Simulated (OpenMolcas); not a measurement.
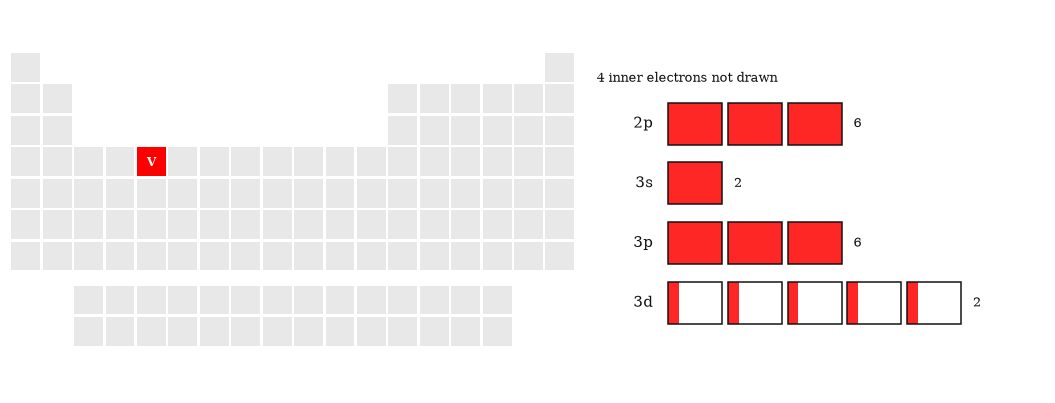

Left, the place of vanadium in the periodic table; right, the outer shells of the leading configuration of the lowest level: a box for each of the 2l + 1 orbitals, shaded by the share of the shell that is filled, with the electron count at the right.

**Multiconfigurational calculation for V³⁺**

V³⁺, among 3 point charges of −1.5 e at 1.83 Å, trigonal planar (D3h), whose field is part of the energies. Computed at this level: state-averaged CASSCF, active space 2 electrons in the shell 3d, basis ANO-RCC-VDZP, DKH2 scalar Hamiltonian, spin-orbit coupling by RASSI with atomic mean-field integrals (OpenMolcas).

## Output (extracts)
```
--- SEWARD ---
Basis set label: V.ANO-RCC...5S4P2D1F.

      Electronic valence basis set:
      ------------------
      Associated Effective Charge  23.000000 au
      Associated Actual Charge     23.000000 au
      Nuclear Model: Point charge

      Shell  nPrim  nBasis  Cartesian Spherical Contaminant
         s      21       5        X
         p      15       4        X
         d      10       2                 X
         f       6       1                 X
                  Relativistic Douglas-Kroll-Hess integrals:
                    - DKH order of Hamiltonian: 2
                    - DKH order of Properties : 0
                  Atomic mean-field integrals
--- RASSCF ---
Wave function specifications:
      -----------------------------

      Number of closed shell electrons          18
      Number of electrons in active shells       2
      Max number of holes in RAS1 space          0
      Max nr of electrons in RAS3 space          0
      Number of inactive orbitals                9
      Number of active orbitals                  5
      Number of secondary orbitals              20
      Spin quantum number                      1.0
      State symmetry                             1
Orbital specifications:
      -----------------------

      Symmetry species                           1
                                                 a
      Frozen orbitals                            0
      Inactive orbitals                          9
      Active orbitals                            5
      RAS1 orbitals                              0
      RAS2 orbitals                              5
      RAS3 orbitals                              0
      Secondary orbitals                        20
      Deleted orbitals                           0
      Number of basis functions                 34
      Number of CSFs                            10
      Number of root(s) required                10
      Iter CI   SX   CI       RASSCF       Energy    max ROT     max BLB   max BLB  Level Ln srch  Step   QN
          iter iter root      energy       change     param      element    value   shift minimum  type update
 Nr of preliminary CI iterations:   1
        1   1    8    0  -950.09761768    0.00E+00  -2.32E-01*   8  21 1 -3.43E-01*  0.22   0.00    SX    NO
        2   1    8    0  -950.26318643   -1.66E-01* -3.42E-02    9  22 1  1.16E-01*  0.40   0.00    SX    NO
        3   1    7    0  -950.26828453   -5.10E-03* -8.87E-03    5  22 1  7.63E-03*  0.37   0.00    SX    NO
        4   1    6    0  -950.26847051   -1.86E-04* -1.56E-03    9  22 1  4.78E-03*  0.37   0.00    SX    NO
        5   1    6    0  -950.26847895   -8.44E-06* -3.87E-04    8  10 1 -5.31E-04*  0.37   1.08    QN   YES
        6   1    4    0  -950.26847952   -5.62E-07* -4.75E-05    8  10 1 -1.54E-04*  0.37   1.11    QN   YES
        7   1    4    0  -950.26847954   -2.15E-08* -2.07E-05    7  14 1  4.06E-05   0.37   1.27    QN   YES
        8   1    4    0  -950.26847954   -2.09E-09   4.79E-06    9  19 1  5.98E-06   0.37   1.07    QN   YES
      Convergence after  8 iterations
        9   1    4    0  -950.26847954   -4.07E-11   4.79E-06    9  19 1  1.43E-06   0.37   1.07    QN   YES
      Natural orbitals and occupation numbers for root  1
      sym 1:   0.049093   0.950907  -0.000000   0.950907   0.049093
      Natural orbitals and occupation numbers for root  2
      sym 1:   0.146293   0.853707   0.853707   0.146293   0.000000
      Natural orbitals and occupation numbers for root  3
      sym 1:   0.146293   0.146293   0.853707   0.853707   0.000000
::    RASSCF root number  1 Total energy:   -950.31094245
::    RASSCF root number  2 Total energy:   -950.30585710
::    RASSCF root number  3 Total energy:   -950.30585710
::    RASSCF root number  4 Total energy:   -950.28723323
::    RASSCF root number  5 Total energy:   -950.28723322
::    RASSCF root number  6 Total energy:   -950.27986701
::    RASSCF root number  7 Total energy:   -950.27985600
::    RASSCF root number  8 Total energy:   -950.22716683
::    RASSCF root number  9 Total energy:   -950.22716683
::    RASSCF root number 10 Total energy:   -950.17361564
--- RASSCF ---
Wave function specifications:
      -----------------------------

      Number of closed shell electrons          18
      Number of electrons in active shells       2
      Max number of holes in RAS1 space          0
      Max nr of electrons in RAS3 space          0
      Number of inactive orbitals                9
      Number of active orbitals                  5
      Number of secondary orbitals              20
      Spin quantum number                      0.0
      State symmetry                             1
Orbital specifications:
      -----------------------

      Symmetry species                           1
                                                 a
      Frozen orbitals                            0
      Inactive orbitals                          9
      Active orbitals                            5
      RAS1 orbitals                              0
      RAS2 orbitals                              5
      RAS3 orbitals                              0
      Secondary orbitals                        20
      Deleted orbitals                           0
      Number of basis functions                 34
      Number of CSFs                            15
      Number of root(s) required                15
      Iter CI   SX   CI       RASSCF       Energy    max ROT     max BLB   max BLB  Level Ln srch  Step   QN
          iter iter root      energy       change     param      element    value   shift minimum  type update
 Nr of preliminary CI iterations:   1
        1   1    7    0  -950.19680608    0.00E+00  -1.74E-02   11  24 1 -7.11E-03*  0.37   0.00    SX    NO
        2   1    6    0  -950.19748614   -6.80E-04*  1.69E-03    9  21 1 -7.80E-03*  0.36   0.00    SX    NO
        3   1    6    0  -950.19752167   -3.55E-05* -9.66E-04    5  21 1 -5.15E-04*  0.36   0.00    SX    NO
        4   1    5    0  -950.19752388   -2.21E-06* -1.94E-04    8  20 1 -3.92E-04*  0.36   0.00    SX    NO
        5   1    5    0  -950.19752403   -1.52E-07* -1.09E-04    8  20 1 -4.99E-05   0.36   1.30    QN   YES
        6   1    4    0  -950.19752404   -1.22E-08* -5.19E-06    4  20 1  4.75E-06   0.36   0.97    QN   YES
        7   1    2    0  -950.19752404   -7.74E-11   5.08E-07    9  10 1  1.80E-06   0.36   1.07    QN   YES
      Convergence after  7 iterations
        8   1    2    0  -950.19752404   -3.98E-12   5.08E-07    9  10 1  5.49E-07   0.36   1.07    QN   YES
      Natural orbitals and occupation numbers for root  1
      sym 1:   0.084327   0.021114   1.789123   0.021109   0.084327
      Natural orbitals and occupation numbers for root  2
      sym 1:   0.000001   0.831472   0.168172   0.831478   0.168878
      Natural orbitals and occupation numbers for root  3
      sym 1:   0.168525   0.831475   0.000000   0.831475   0.168525
::    RASSCF root number  1 Total energy:   -950.24629926
::    RASSCF root number  2 Total energy:   -950.24622654
::    RASSCF root number  3 Total energy:   -950.24622654
::    RASSCF root number  4 Total energy:   -950.24355662
::    RASSCF root number  5 Total energy:   -950.24355662
::    RASSCF root number  6 Total energy:   -950.21424440
::    RASSCF root number  7 Total energy:   -950.20814481
::    RASSCF root number  8 Total energy:   -950.20814481
::    RASSCF root number  9 Total energy:   -950.20349754
::    RASSCF root number 10 Total energy:   -950.20349753
::    RASSCF root number 11 Total energy:   -950.18422106
::    RASSCF root number 12 Total energy:   -950.18405100
::    RASSCF root number 13 Total energy:   -950.14306275
::    RASSCF root number 14 Total energy:   -950.14306275
::    RASSCF root number 15 Total energy:   -950.04506839
--- RASSI ---
SPIN-FREE ENERGIES:
  (Shifted by EMIN (a.u.) =       -950.3109424464)

 SF State       Relative EMIN(au)   Rel lowest level(eV)    D:o, cm**(-1)      L_eff

     1             0.0000000000        0.0000000000              0.0000         2.9
     2             0.0050853428        0.1383792275           1116.1037         2.8
     3             0.0050853450        0.1383792861           1116.1042         2.8
     4             0.0237092201        0.6451607444           5203.5723         3.0
     5             0.0237092299        0.6451610117           5203.5745         3.0
     6             0.0310754411        0.8456058301           6820.2710         3.0
     7             0.0310864446        0.8459052499           6822.6860         3.0
    11             0.0646431823        1.7590306016          14187.5386         3.1
    12             0.0647159074        1.7610095535          14203.4999         2.4
    13             0.0647159091        1.7610095976          14203.5003         2.4
    14             0.0673858241        1.8336616876          14789.4789         3.1
    15             0.0673858250        1.8336617122          14789.4791         3.1
     8             0.0837756149        2.2796506146          18386.6222         1.3
     9             0.0837756190        2.2796507270          18386.6231         1.3
    16             0.0966980431        2.6312877989          21222.7674         3.0
    17             0.1027976373        2.7972662124          22561.4735         3.1
    18             0.1027976407        2.7972663073          22561.4743         3.1
    19             0.1074449112        2.9237249794          23581.4323         3.7
    20             0.1074449194        2.9237252032          23581.4341         3.7
    21             0.1267213900        3.4482646891          27812.1304         4.0
    22             0.1268914446        3.4528921116          27849.4530         4.0
    10             0.1373268043        3.7368527138          30139.7498         1.2
    23             0.1678796953        4.5682392324          36845.3342         4.0
    24             0.1678796953        4.5682392324          36845.3342         4.0
    25             0.2658740610        7.2348017662          58352.6115         0.3
     Dipole printing threshold changed to   1.00000000E+00

++ Dipole transition strengths (spin-free states):
   -----------------------------------------------
     for osc. strength at least  1.00000000E+00

  ( Max oscillator strength is only    7.5966307644972512E-006 )
--
Eigenvalues of complex Hamiltonian:
   -----------------------------------
  (Shifted by EMIN (a.u.) =       -950.3109424464)

 SO State       Relative EMIN(au)   Rel lowest level(eV)    D:o, cm**(-1)     J-value

     1            -0.0005126577        0.0000000000              0.0000         2.6
     2            -0.0002527951        0.0070712215             57.0332         2.8
     3            -0.0002527950        0.0070712245             57.0333         2.8
     4             0.0045950841        0.1389887350           1121.0197         2.8
     5             0.0050595637        0.1516278672           1222.9612         3.4
     6             0.0052558352        0.1569686880           1266.0379         3.2
     7             0.0052558372        0.1569687433           1266.0383         3.2
     8             0.0055014103        0.1636511281           1319.9354         2.8
     9             0.0055014103        0.1636511265           1319.9354         2.8
    10             0.0227490905        0.6329844150           5105.3636         2.6
    11             0.0227490905        0.6329844148           5105.3636         2.6
    12             0.0236360063        0.6571186239           5300.0191         2.6
    13             0.0236360159        0.6571188831           5300.0212         2.6
    14             0.0245956703        0.6832324119           5510.6410         2.4
    15             0.0245958510        0.6832373266           5510.6807         2.4
    16             0.0296797806        0.8215780991           6626.4743         1.8
    17             0.0296797808        0.8215781050           6626.4743         1.8
    18             0.0311754873        0.8622783536           6954.7439         2.0
    19             0.0311863257        0.8625732795           6957.1227         2.0
    20             0.0325492358        0.8996599526           7256.2469         1.6
    21             0.0325492358        0.8996599526           7256.2469         1.6
    22             0.0646624046        1.7735037921          14304.2728         3.1
    23             0.0647249532        1.7752058282          14318.0006         1.7
    24             0.0647249548        1.7752058712          14318.0010         1.7
    25             0.0673863214        1.8476253465          14902.1034         3.0
    26             0.0673863223        1.8476253714          14902.1036         3.0
    27             0.0832067311        2.2781206237          18374.2820         1.3
    28             0.0832701555        2.2798464904          18388.2020         1.3
    29             0.0837465114        2.2928087954          18492.7501         1.6
    30             0.0837465155        2.2928089066          18492.7510         1.6
    31             0.0843119597        2.3081954280          18616.8516         1.3
    32             0.0843119597        2.3081954276          18616.8516         1.3
    33             0.0967431794        2.6464661475          21345.1890         3.0
    34             0.1028497605        2.8126346840          22685.4286         3.0
    35             0.1028497639        2.8126347781          22685.4294         3.0
    36             0.1074782927        2.9385834608          23701.2740         3.2
    37             0.1074783009        2.9385836845          23701.2758         3.2
    38             0.1267306196        3.4624659654          27926.6714         2.8
    39             0.1269006588        3.4670929671          27963.9907         2.8
    40             0.1373377644        3.7511010799          30254.6706         1.7
    41             0.1373500032        3.7514341139          30257.3567         1.5
Weights of the five most important spin-orbit-free states for each spin-orbit state.

 SO State  Total energy (au)           Spin-free states, spin, and weights
 -------------------------------------------------------------------------------------------------------
    1        -0.000513       1 1.0  0.9101    2 1.0  0.0449    3 1.0  0.0449   16 0.0  0.0001   11 0.0  0.0000
    2        -0.000253       1 1.0  0.9565    2 1.0  0.0432   15 0.0  0.0002    4 1.0  0.0000    5 1.0  0.0000
    3        -0.000253       1 1.0  0.9565    3 1.0  0.0432   14 0.0  0.0002    4 1.0  0.0000    5 1.0  0.0000
    4         0.004595       2 1.0  0.5000    3 1.0  0.5000    8 1.0  0.0000    9 1.0  0.0000    4 1.0  0.0000
    5         0.005060       2 1.0  0.4548    3 1.0  0.4548    1 1.0  0.0898   11 0.0  0.0005   16 0.0  0.0000
    6         0.005256       2 1.0  0.9533    1 1.0  0.0433    4 1.0  0.0017    5 1.0  0.0017   17 0.0  0.0001
    7         0.005256       3 1.0  0.9533    1 1.0  0.0433    4 1.0  0.0017    5 1.0  0.0017   18 0.0  0.0001
    8         0.005501       3 1.0  0.4983    2 1.0  0.4983    5 1.0  0.0032   12 0.0  0.0003   19 0.0  0.0000
    9         0.005501       3 1.0  0.4983    2 1.0  0.4983    4 1.0  0.0032   13 0.0  0.0003   20 0.0  0.0000
   10         0.022749       4 1.0  0.4980    5 1.0  0.4980    3 1.0  0.0034   14 0.0  0.0005   18 0.0  0.0000
   11         0.022749       4 1.0  0.4980    5 1.0  0.4980    2 1.0  0.0034   15 0.0  0.0005   17 0.0  0.0000
   12         0.023636       4 1.0  0.9772    6 1.0  0.0097    7 1.0  0.0096    3 1.0  0.0016    2 1.0  0.0016
```

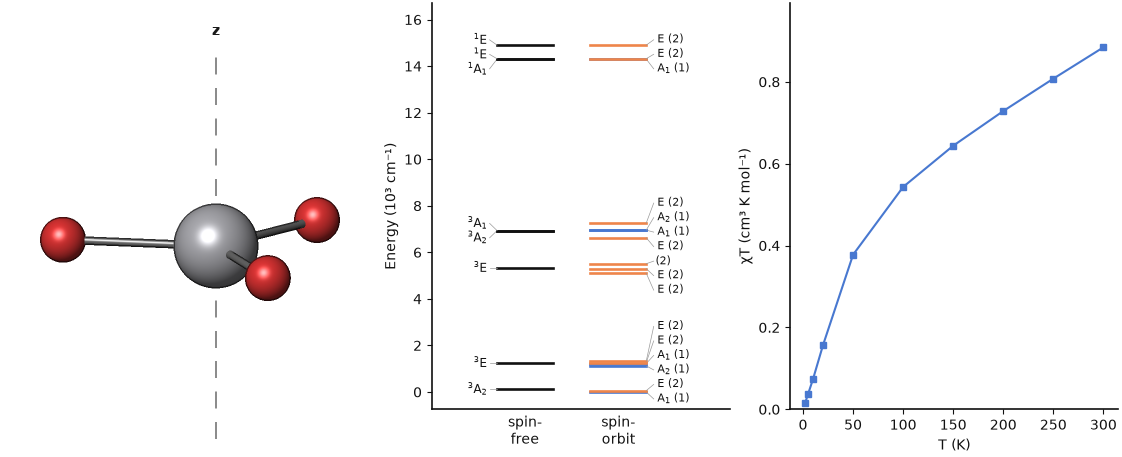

V³⁺ (3d²) among 3 point charges of −1.5 e at 1.83 Å, arranged as: trigonal planar (D3h), with its levels and susceptibility. Labels give the representation in O, Td, D4 or D3 as the site allows (double group for half-integer spin) where it could be assigned and, in brackets, the degeneracy; spin-free states, where drawn, share the zero of the spin-orbit levels. Powder susceptibility by Van Vleck's formula. The ground level is A₁, non-degenerate, 100 % from states of spin multiplicity 3. The next level lies at 57 cm⁻¹ (E). The lowest spin-free state is ³A₂, from the free-ion F term; of the same spin there follow at 1,120 cm⁻¹ (³E), 5,200 cm⁻¹ (³E) and 6,820 cm⁻¹ (³A₂) above it. χT is 0.0147 cm³ K mol⁻¹ at 2 K and 0.884 at 300 K, an effective moment of 2.66 μB.

## Input file
```
&GATEWAY
Coord
1

V 0.0 0.0 0.0
Basis=ANO-RCC-VDZP
Group=NoSym
NoMove
AngMom=0.0 0.0 0.0
AMFI
XField
3 Angstrom 0
1.830000 0.000000 0.000000 -1.500000
-0.915000 1.584826 0.000000 -1.500000
-0.915000 -1.584826 0.000000 -1.500000
&SEWARD
&RASSCF
FileOrb=start.orb
Symmetry=1
Spin=3
nActEl=2 0 0
Inactive=9
Ras2=5
CIRoot=10 10 1
SDav=10
CIMx=300
Iter=120 100
PrWF=0.3
OrbListing=Nothing
MaxOrb=0
>>> COPY $Project.JobIph JOB001
&RASSCF
FileOrb=start.orb
Symmetry=1
Spin=1
nActEl=2 0 0
Inactive=9
Ras2=5
CIRoot=15 15 1
SDav=15
CIMx=300
Iter=120 100
PrWF=0.3
OrbListing=Nothing
MaxOrb=0
>>> COPY $Project.JobIph JOB002
&RASSI
NrOfJobIphs=2 10 15
1 2 3 4 5 6 7 8 9 10
1 2 3 4 5 6 7 8 9 10 11 12 13 14 15
IphNames
JOB001
JOB002
EJob
SpinOrbit
DIPRint=1.0
SOCoupling=1000.0
Subsets=2
Property=9
'ANGMOM' 1 'ANGMOM' 2 'ANGMOM' 3 'MLTPL  1' 1 'MLTPL  1' 2 'MLTPL  1' 3
'AMFI' 1 'AMFI' 2 'AMFI' 3
SOProperty=3
'ANGMOM' 1 'ANGMOM' 2 'ANGMOM' 3
```

The file start.orb holds starting orbitals from an earlier step. A driver script formed the levels outside the program, from RASSI's spin-orbit matrix and the active-space energies, averaged over the components of each term or state.

Command:
```bash
OMP_NUM_THREADS=1 MOLCAS_MEM=1689 MOLCAS_PROJECT=a pymolcas a.inp > a.log  # once for each step of the input, in one work folder
```

## Summary

- outcome: converged
- energy of the lowest spin-free term: −950.31094 hartree
- energy of the lowest spin-orbit level: −950.31146 hartree
- largest spread among components of a term: 0.0 cm⁻¹
- hardware: 1 thread of Arm Neoverse V1, 24 GiB of memory available, shared host
- wall time: 5.3 s

## Remarks

Without dynamic correlation the splittings between terms come out too large, often by 20 to 50 %. To bear in mind: point charges lack covalency, field too small at true ligand charges.
